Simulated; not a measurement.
# Quasiparticle gap of PtSe2 (layers cut from the bulk crystal), part 2 of 2

How far does one-shot GW move the PBE gap of PtSe2 (layers cut from the bulk crystal)?

PBE, then G0W0 on it, plane waves, PAW. Known limits of the many-body steps: finite bands, screening cutoff and k mesh; no spin-orbit coupling in G0W0; no spin polarisation; screening cutoff under 40 eV in some runs.

So far. Step 2 (Relaxation): The program's warnings for this run: band table not solved further. Step 3 (The PBE band structure): Over mesh and path the gap is 1.385 eV, from k = (0.033, 0.033, 0.000) to k = (0.250, 0.000, 0.000). The least direct gap found is 1.579 eV, at k = (0.200, 0.000, 0.000). On the 6×6×1 mesh alone the same run gives 1.641 eV, so that mesh misses an edge of PBE: 1.641 − 1.385 = +0.256 eV. The program's warnings for this run: xc potential rough in thin density.

## 4. The quasiparticle correction

G0W0 replaces the xc potential by a self-energy built once from the orbitals of the start. Levels are corrected in the window of bands that the input names, at points of the mesh.

This step: G0W0 on PBE, plane waves, PAW.

Contents of input.yaml:

```yaml
crystal:
  lattice:
    - [3.7096730211, 0.0, 0.0]
    - [-1.8548365106, 3.212671076, 0.0]
    - [0.0, 0.0, 28.5]
  atoms:
    - { symbol: Se, position: [0.6666666667, 0.3333333333, 0.4536101987] }
    - { symbol: Pt, position: [0.0, 0.0, 0.5] }
    - { symbol: Se, position: [0.3333333333, 0.6666666667, 0.5463898013] }
  periodic: [true, true, false]
kpoints:
  mp_grid: { grid: [6, 6, 1] }
hamiltonian:
  xc: pbe
scf:
  occupations: { method: fixed }
  convergence: { dr2_threshold: 1.0e-10 }
gw:
  n_empty_bands: 451
  ecut_chi: 70.0
  qp_bands: [v2, c2]
  qp_kpoints: band_edges
  screening: { model: contour_deformation }
```

Command:

```sh
$ dft run input.yaml --threads 3 --pin off --max-ram 92160MiB --backend cuda --events-out ev --progress --plain --runs-dir out --devices 1 --max-vram 13GiB
```

Numbers of over 12 decimals in the logs are rounded to 6 here.

The log of the run:

```text
GPUs: using 1 of 1 available (devices: 1).
[...]
GPU FFT provider: cuFFT
GPU libraries: cuBLAS 13.8.2, cuFFT 12.4.0, cuSOLVER 12.3.4
Crystal: 3 atoms, lattice volume = 339.662 Å³
Basis set: ecut = 420 eV, 6671 PW (Γ)
Bands: 30, of which v1, the nominal top of the filled ones, is band 25 counted from 1 (24 counted from 0)
Symmetry: 12 space group operations
[...]
k-points: 7 of 36
[...]
GPU buffer pool allocated for 120000 grid points (all kernels)
[...]
SCF iter   1: F=—  HF=-23462.357883 eV  |F-HF|=—  |Δ(HF+E_count)|=         —  Δρ=1.50e-3  dr2=8.33e-3  ethr=1.77e-3  ⟨swp⟩=6.3  Hψ=877  notcnv=0  defer=21
[...]
SCF iter   9: F=-23462.350236 eV  HF=-23462.350236 eV  |F-HF|=1.46e-11  |Δ(HF+E_count)|=  9.68e-10  Δρ=1.44e-7  dr2=8.32e-11  ethr=1.00e-12  ⟨swp⟩=19.4  Hψ=1189  notcnv=0
SCF 1 converged in 9 iterations: F = -23462.350236 eV  dr2 = 8.32e-11
[...]
the band table was solved once the SCF had ended and its energy, with any forces and stress, was formed, with the checks that follow a solve (1239 applications of the Hamiltonian). They found nothing against the state; the energy, forces and stress were not computed again (output.eigenvalues in the input reference)
[...]
G₀W₀ screening: q 1/7
[... further progress lines ...]
SCF converged after 9 iterations
Free energy (F): -23462.350236 eV
[...]
Internal energy: -23462.350236 eV  (E = F + TS)
E sigma→0 (E₀):  -23462.350236 eV
Fermi energy:    -5.668929 eV
[...]
--- Band table (eV; the first three rows and the last of 7) ---
  k-point 0: bands = [... 21 lower, -6.9595, -6.3264, -5.6689, -5.6689, -2.6999, -2.6999, -1.1514 (-1.1516°), -0.4460, ... 1 higher]
  k-point 1: bands = [... 21 lower, -7.6512, -5.9422, -5.8656, -5.7362, -4.0280, -3.0202, -0.3488 (-0.3499°), -0.0366, ... 1 higher]
  k-point 2: bands = [... 21 lower, -7.9806, -7.0672, -6.5020, -6.2755, -3.8722, -3.0717, -0.6850, 0.8252, ... 1 higher]
  k-point 6: bands = [... 21 lower, -8.1990, -7.9652, -6.6466, -6.6466, -3.8840, -3.8840, 0.3920, 2.4556, ... 1 higher]
  ° read free of the cell's end (the report's vacuum.weakly_bound_levels)
--- G₀W₀: contour deformation, 7 samples at zero and on the imaginary axis and 1 off it, 36 q-points, 451 empty bands' worth ---
  eigenvalues of the whole cell's RPA ε∞ on this k-mesh (on a slab, of 1 + 4πα/V) = 1.1656, 4.2463, 4.2463; static W/v taken at q = 0 is 0.454013
  bands read: the sum over 476 bands ends inside a degenerate multiplet in 1 slot, whose members it reads at an even weight; the widest, k=6: bands 476 to 477 (counted from 1) at 1/2 each
  gw.qp_kpoints: band_edges: 6 of 7 stored k-points solved, in 1 pass; an edge of the gap read off the rows below is read off those points alone
    valence top: of the k-points left out ik 3 came nearest to being solved in a further pass, in band 25 (counted from 1, as in the quasiparticle table): it holds the edge there only if its correction is more favourable than any solved in that band by at least 1.459 eV; those differ by 0.054 eV
    conduction bottom: of the k-points left out ik 3 came nearest to being solved in a further pass, in band 26 (counted from 1, as in the quasiparticle table): it holds the edge there only if its correction is more favourable than any solved in that band by at least 0.767 eV; those differ by 0.062 eV
    ik  band        ε_KS         Σx   Σc(E_QP)       V_xc       Z   E_QP_lin       E_QP  E_QP is
     0    24     -5.6689   -17.6595     1.2845   -16.0734  0.7122    -5.9739    -5.9704  root
     0    25     -5.6689   -17.6595     1.2845   -16.0734  0.7122    -5.9739    -5.9704  root
     0    26     -2.6999   -16.9661    -2.9878   -20.5348  0.6752    -2.1003    -2.1191  root
     0    27     -2.6999   -16.9661    -2.9878   -20.5348  0.6752    -2.1003    -2.1191  root
     1    24     -5.8656   -20.8886     2.2171   -18.3369  0.7059    -6.2048    -6.2001  root
     1    25     -5.7362   -19.4594     1.7018   -17.4530  0.7121    -6.0444    -6.0408  root
     1    26     -4.0280   -16.0617    -2.4819   -19.0715  0.7203    -3.4890    -3.5001  root
     1    27     -3.0202   -16.3351    -3.0097   -19.9201  0.6897    -2.4181    -2.4449  root
     2    24     -6.5020   -21.2583     2.4053   -18.5230  0.7004    -6.8375    -6.8321  root
     2    25     -6.2755   -20.6186     2.4062   -17.8572  0.6944    -6.6369    -6.6307  root
     2    26     -3.8722   -16.2658    -2.6150   -19.4177  0.7124    -3.3228    -3.3352  root
     2    27     -3.0717   -16.2808    -3.0852   -19.9465  0.6885    -2.4663    -2.4913  root
     4    24     -6.3725   -23.7712     3.0274   -20.4185  0.6944    -6.7030    -6.6978  root
     4    25     -5.7502   -19.5237     1.9232   -17.2577  0.7067    -6.0979    -6.0930  root
     4    26     -3.9289   -15.1792    -2.7136   -18.4115  0.7156    -3.3988    -3.4102  root
     4    27     -3.8163   -16.0818    -2.7709   -19.4167  0.7122    -3.2382    -3.2524  root
     5    24     -7.0808   -21.6161     2.9515   -18.3138  0.6737    -7.4404    -7.4315  root
     5    25     -6.3153   -22.4824     2.7077   -19.4422  0.6974    -6.6530    -6.6478  root
     5    26     -3.8955   -15.7015    -2.6995   -18.9282  0.7125    -3.3564    -3.3684  root
     5    27     -3.3769   -16.5737    -3.1277   -20.2948  0.6956    -2.7630    -2.7835  root
     6    24     -6.6466   -25.2057     3.4472   -21.4392  0.6878    -6.9713    -6.9659  root
     6    25     -6.6466   -25.2057     3.4472   -21.4392  0.6878    -6.9713    -6.9659  root
     6    26     -3.8840   -15.8173    -2.8777   -19.2469  0.7094    -3.3184    -3.3321  root
     6    27     -3.8840   -15.8173    -2.8777   -19.2469  0.7094    -3.3184    -3.3321  root
```

Run time: 23 s. Hardware: 1 × NVIDIA H100 80GB HBM3 (shared by 6 runs) with 3 threads of AMD EPYC 7R13 (Zen 3), shared host; peak memory 1.8 GiB; 37 s of CPU time.

Numbers from this step:

* bands summed: 476
* plane waves in the screening matrix: 477
* q-points in the mesh: 36
* G0W0 gap over the corrected points: 2.470 eV
* k of the valence top: 0, 0, 0
* k of the conduction bottom: 0, 0.1667, 0
* starting gap on the mesh: 1.641 eV
* Z at the valence top: 0.7122
* Z at the conduction bottom: 0.7203
* least direct G0W0 gap over the corrected points: 2.541 eV

Over 6 of 7 irreducible mesh points the G0W0 gap is 2.470 eV, from k = Γ to k = (0.000, 0.167, 0.000). The PBE gap of this run on the mesh is 1.641 eV. The two states that bound the G0W0 gap lie that far apart at the start, so the correction of the gap is 2.470 − 1.641 = +0.829 eV.

Labels follow the order of the start: v1 is the top filled band, c1 the lowest empty one; levels that stay degenerate share a row, the window can cut a multiplet, doubted levels are not marked in this list, bands outside the window were not corrected, and the list may be a part of the corrected levels. Levels before and after the correction, in eV, zero at the valence-band top of each column:

|  | conduction bottom | valence top |
| --- | --- | --- |
| Kohn-Sham | 1.64 | 0.00 |
| G0W0 | 2.47 | 0.00 |

|  | level | occupation | energy (eV) |
| --- | --- | --- | --- |
| Kohn-Sham | Γ v2-v1 | 2 | 0.000 |
| Kohn-Sham | Γ c1-c2 | 0 | 2.969 |
| Kohn-Sham | (0 0.167 0) v2 | 2 | -0.197 |
| Kohn-Sham | (0 0.167 0) v1 | 2 | -0.067 |
| Kohn-Sham | (0 0.167 0) c1 | 0 | 1.641 |
| Kohn-Sham | (0 0.167 0) c2 | 0 | 2.649 |
| G0W0 | Γ v2-v1 | 2 | 0.000 |
| G0W0 | Γ c1-c2 | 0 | 3.851 |
| G0W0 | (0 0.167 0) v2 | 2 | -0.230 |
| G0W0 | (0 0.167 0) v1 | 2 | -0.070 |
| G0W0 | (0 0.167 0) c1 | 0 | 2.470 |
| G0W0 | (0 0.167 0) c2 | 0 | 3.526 |

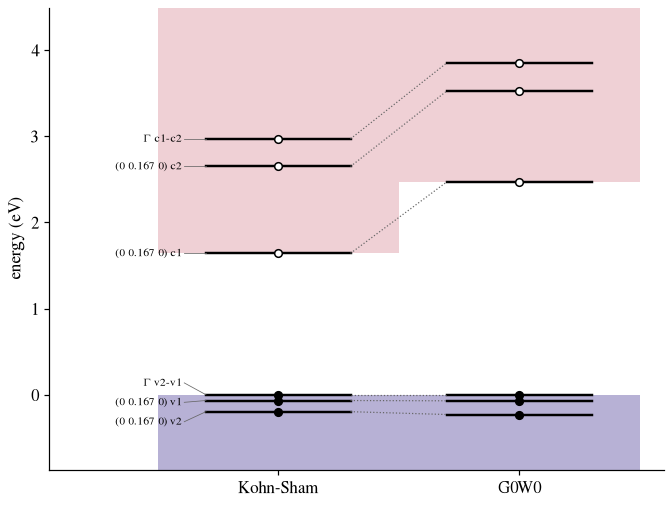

Levels before and after the correction. Shaded: valence and conduction bands. Filled marks are occupied levels, open marks empty ones.

The parts of the quasiparticle energy for the two states that bound the G0W0 gap, in eV on the run's own scale (QP = start + Σx + Σc − Vxc, with Σc at the quasiparticle energy):

| edge | k | band | start | Σx | Σc | Vxc | Z | QP |
| --- | --- | --- | --- | --- | --- | --- | --- | --- |
| valence top | Γ | 24 | −5.669 | −17.660 | 1.284 | −16.073 | 0.712 | −5.970 |
| conduction bottom | (0.000, 0.167, 0.000) | 26 | −4.028 | −16.062 | −2.482 | −19.072 | 0.720 | −3.500 |

## 5. Spin-orbit coupling in PBE

This run has two-component orbitals with spin-orbit coupling.

This step: DFT, PBE with spin-orbit coupling, plane waves, PAW.

input.yaml, the sections that differ from step 4:

```yaml
kpoints:
  mp_grid: { grid: [6, 6, 1] }
  band_path:
    path:
      - [0.0, 0.0, 0.0]
      - [0.5, 0.0, 0.0]
      - [0.3333333333, 0.3333333333, 0.0]
      - [0.0333333333, 0.0333333333, 0.0]
      - [0.25, 0.0, 0.0]
      - [0.2, 0.0, 0.0]
    npoints: 1
scf:
  occupations: { method: fixed }
  n_extra_bands: 10
magnetization:
  noncollinear: true
  spin_orbit: true
output:
  eigenvalues: true
  forces: true
  stress: true
# crystal, hamiltonian: as in step 4
# gw: removed
```

The log of the run:

```text
[...]
GPUs: using 1 of 1 available (devices: 1).
[...]
non-collinear run that drives no moment, with spin-orbit: no starting moment large enough to seed its density (crystal.atoms[].spin), no starting occupations that ask for one, no magnetisation constraint and no magnetic field, so the semilocal B_xc is pinned to zero
[...]
GPU FFT provider: cuFFT
GPU libraries: cuBLAS 13.8.2, cuFFT 12.4.0, cuSOLVER 12.3.4
Crystal: 3 atoms, lattice volume = 339.662 Å³
Basis set: ecut = 420 eV, 6671 PW (Γ), exchange–correlation on 50×50×384 points (8 copies of the dense FFT grid, shifted against one another)
Bands: 60, of which v1, the nominal top of the filled ones, is band 50 counted from 1 (49 counted from 0)
Symmetry: 12 space group operations + 12 with time reversal
[...]
k-points: 7 of 36
Projection manifold: j_resolved (fully-relativistic pseudo-atomic orbitals)
[...]
GPU buffer pool allocated for 120000 grid points (all kernels)
[...]
SCF iter   1: F=—  HF=-23498.125852 eV  |F-HF|=—  |Δ(HF+E_count)|=         —  Δρ=3.60e-2  dr2=4.64e0  dr2_m=0.00e0 (ungated)  ethr=3.10e-3  |M|=0.00e0 ∫|m|=0.00e0 μB  |m|>n=0.0e0 m-floor=0.0e0 τ_xc=0.0e0  β_m=0.30  ⟨swp⟩=5.9  Hψ=890  notcnv=0  defer=42
[...]
spin=Noncollinear: Resta preconditioning applied to the charge; magnetization (m_x, m_y, m_z) channels mix plain (no charge-response kernel on spin).
SCF iter   2: F=—  HF=-23497.358410 eV  |F-HF|=—  |Δ(HF+E_count)|=   7.67e-1  Δρ=1.36e-2  dr2=4.05e-1  dr2_m=0.00e0 (ungated)  ethr=3.10e-3  |M|=0.00e0 ∫|m|=0.00e0 μB  |m|>n=0.0e0 m-floor=0.0e0 τ_xc=0.0e0  β_m=0.29  ⟨swp⟩=3.9  Hψ=502  notcnv=0  defer=42
[...]
SCF iter   9: F=-23497.289762 eV  HF=-23497.289762 eV  |F-HF|=7.09e-9  |Δ(HF+E_count)|=   1.53e-7  Δρ=1.25e-6  dr2=5.26e-9  dr2_m=0.00e0 (ungated)  ethr=2.00e-10  |M|=0.00e0 ∫|m|=0.00e0 μB  |m|>n=0.0e0 m-floor=0.0e0 τ_xc=0.0e0  ⟨swp⟩=31.6  Hψ=1777  notcnv=0
SCF 1 converged in 9 iterations: F = -23497.289762 eV  dr2 = 5.26e-9
[...]
SCF converged after 9 iterations
Magnetization: |M| = 0.0000 μB,  M = (+0.0000, +0.0000, +0.0000) μB
Absolute magnetization: 0.0000 μB (∫|m|)
  site 0: m = (+0.0000, +0.0000, +0.0000) μB, |m| = 0.0000 μB  (R = 1.04 Å)
  site 1: m = (+0.0000, +0.0000, +0.0000) μB, |m| = 0.0000 μB  (R = 1.04 Å)
  site 2: m = (+0.0000, +0.0000, +0.0000) μB, |m| = 0.0000 μB  (R = 1.04 Å)
Free energy (F): -23497.289762 eV
[...]
Internal energy: -23497.289762 eV  (E = F + TS)
E sigma→0 (E₀):  -23497.289762 eV
Fermi energy:    -5.467910 eV
[...]
--- Forces (eV/Å), atoms counted from 1 ---
  atom   1  Se     0.00000000     0.00000000    -0.09233394
  atom   2  Pt     0.00000000     0.00000000     0.00000000
  atom   3  Se    -0.00000000    -0.00000000     0.09233394
  max |Σ_I F_I| component: 8.67e-19 eV/Å
--- 2D stress c σ (N/m, compression-positive) ---
        1.261618       0.000000       0.000000
        0.000000       1.261618       0.000000
        0.000000       0.000000       0.000000
  P = ½ c Tr σ = 1.2616 N/m
--- Band table (eV; the first three rows and the last of 7) ---
  k-point 0: bands = [... 46 lower, -5.8327, -5.8327, -5.4679, -5.4679, -2.7249, -2.7249, -2.6797, -2.6797, ... 6 higher]
  k-point 1: bands = [... 46 lower, -5.8190, -5.8190, -5.6011, -5.6011, -4.0195, -4.0195, -3.0226, -3.0226, ... 6 higher]
  k-point 2: bands = [... 46 lower, -6.5966, -6.5966, -6.1281, -6.1281, -3.8529, -3.8529, -3.0733, -3.0733, ... 6 higher]
  k-point 6: bands = [... 46 lower, -6.7102, -6.7102, -6.5291, -6.5291, -3.8774, -3.8774, -3.8652, -3.8652, ... 6 higher]
  ° read free of the cell's end (the report's vacuum.weakly_bound_levels)
```

Run time: 7.8 s. Hardware: 1 × NVIDIA H100 80GB HBM3 (shared by 6 runs) with 3 threads; peak memory 1.1 GiB; 13 s of CPU time.

Numbers from this step:

| Item | Value |
| --- | --- |
| gap | 1.209 eV |
| valence top at | Γ |
| conduction bottom at | k = (0.250, 0.000, 0.000) |
| least direct gap | 1.432 eV |
| cell height | 28.5 Å |
| thickness between outer atoms | 2.644 Å |
| ionisation potential (top face) | 5.468 eV |
| electron affinity (top face) | 4.259 eV |

Over mesh and listed points the gap is 1.209 eV, from k = Γ to k = (0.250, 0.000, 0.000). The least direct gap found is 1.432 eV, at k = (0.200, 0.000, 0.000). On the 6×6×1 mesh alone the same run gives 1.448 eV, so that mesh misses an edge of PBE+SOC: 1.448 − 1.209 = +0.239 eV. PBE+SOC against PBE: 1.209 − 1.385 = −0.176 eV. Mesh, set of files and cutoff are the same, but the valence top lies at another k point, so this need not be the shift of one pair of states. The spin-orbit run sees mesh and listed points alone, so its gap is an upper bound: the coupling can move an edge off these points, and the change over the zone, its sign included where it is small, is not known.

## 6. The runs together

Each gap is the least one over the points named; times are wall times on shared hosts, not benchmarks. A G0W0 time includes the run's own self-consistent start. Runs with listed points see these and the mesh alone, so an edge that moves elsewhere is missed. Rows marked * are further runs, not shown as steps, whose inputs differ from the G0W0 step on the same start in the columns given; solver thresholds can differ too.

| level | mesh | files, cutoff | bands summed, screening | points | gap (eV) | valence top | conduction bottom | least direct gap (eV) | time |
| --- | --- | --- | --- | --- | --- | --- | --- | --- | --- |
| PBE | 6×6×1 | soft_2 PAW, 420 eV | - | mesh and path | 1.385 | (0.033, 0.033, 0.000) | (0.250, 0.000, 0.000) | 1.579 | 8.6 s |
| PBE+SOC | 6×6×1 | soft_2 PAW, 420 eV | - | mesh and listed points | 1.209 | Γ | (0.250, 0.000, 0.000) | 1.432 | 7.8 s |
| G0W0@PBE* | 6×6×1 | soft_2 PAW, 420 eV | 205, 38 eV | 6 of 7 irreducible mesh points | 2.390 | Γ | (0.000, 0.167, 0.000) | 2.473 | 14 s |
| G0W0@PBE | 6×6×1 | soft_2 PAW, 420 eV | 476, 70 eV | 6 of 7 irreducible mesh points | 2.470 | Γ | (0.000, 0.167, 0.000) | 2.541 | 23 s |

## 7. Results

```
PBE gap over mesh and path                       : 1.385 eV, from k = (0.033, 0.033, 0.000) to k = (0.250, 0.000, 0.000)
G0W0@PBE gap over 6 of 7 irreducible mesh points : 2.470 eV, from k = Γ to k = (0.000, 0.167, 0.000)
PBE+SOC gap over mesh and listed points          : 1.209 eV
GW settings                                      : 6×6×1 mesh, 451 empty bands, screening to 70 eV
known limits                                     : finite bands, screening cutoff and k mesh; no spin-orbit coupling in G0W0; no spin polarisation; screening cutoff under 40 eV in some runs
```

Over 6 of 7 irreducible mesh points the G0W0 gap is 2.470 eV, from k = Γ to k = (0.000, 0.167, 0.000). The PBE gap of this run on the mesh is 1.641 eV. The two states that bound the G0W0 gap lie that far apart at the start, so the correction of the gap is 2.470 − 1.641 = +0.829 eV. The valence state moves by −5.970 − (−5.669) = −0.301 eV and the conduction state by −3.500 − (−4.028) = +0.528 eV, on the run's own scale; with 205 bands the edge states move by +0.022 and +0.771 eV, so the split between the edges depends on the bands and cutoff. Over mesh and path, PBE puts the valence top at k = (0.033, 0.033, 0.000) and conduction bottom at k = (0.250, 0.000, 0.000), where no G0W0 correction was computed. The G0W0 gap over the whole zone is therefore not known from this run; at its settings it can only be equal to or under the 2.470 eV found, and no correction is carried over from another point. For the start itself the gap is 1.385 eV over mesh and path and 1.641 eV on the mesh of the G0W0 run. From 205 bands and 38 eV to 476 bands and 70 eV the gap moves by 2.470 − 2.390 = +0.080 eV; bands and screening cutoff rise together, so their parts are not told apart. Two runs can't test a law of convergence, so the limit is not known. PBE+SOC against PBE: 1.209 − 1.385 = −0.176 eV. Mesh, set of files and cutoff are the same, but the valence top lies at another k point, so this need not be the shift of one pair of states. The spin-orbit run sees mesh and listed points alone, so its gap is an upper bound: the coupling can move an edge off these points, and the change over the zone, its sign included where it is small, is not known. What spin-orbit coupling does to the G0W0 levels was not computed, so no sum with the G0W0 gap is formed. The G0W0 runs are scalar-relativistic. The runs have no spin polarisation, and the cell holds Pt; whether a magnetic state lies lower is not shown here. Where d states form a band edge, one-shot GW is known to depend on its start; the orbital character of the edges was not analysed here. No pair of G0W0 runs that differ in the mesh alone is shown (6×6×1 is a supercell whose nearest images lie 22 Å apart), so the error from the mesh is not known here. G0W0 is shown with one set of atomic data (soft_2 PAW), so the error from the files is not known here. A screening cutoff under 40 eV is crude: G0W0@PBE with 205 bands at 38 eV.

[Paths, hosts, dates, memory and timing lines, banners, echoed tables and standing remarks are left out of the program output.]

[Logs are printed without paths, hosts, clocks, repeated set-up lines and the standing remarks that a program may print on its own settings, such as how far it seeks lower states.]

[Runs of the session that timed out or met a known fault of the program may be left out.]

[Cells called generated may have been cut or substituted from an entry of the Crystallography Open Database or the Materials Project.]

[Hosts, paths, dates, database ids (printed as entryN), source tags and the programs' standing remarks are cut or masked in the printed files.]
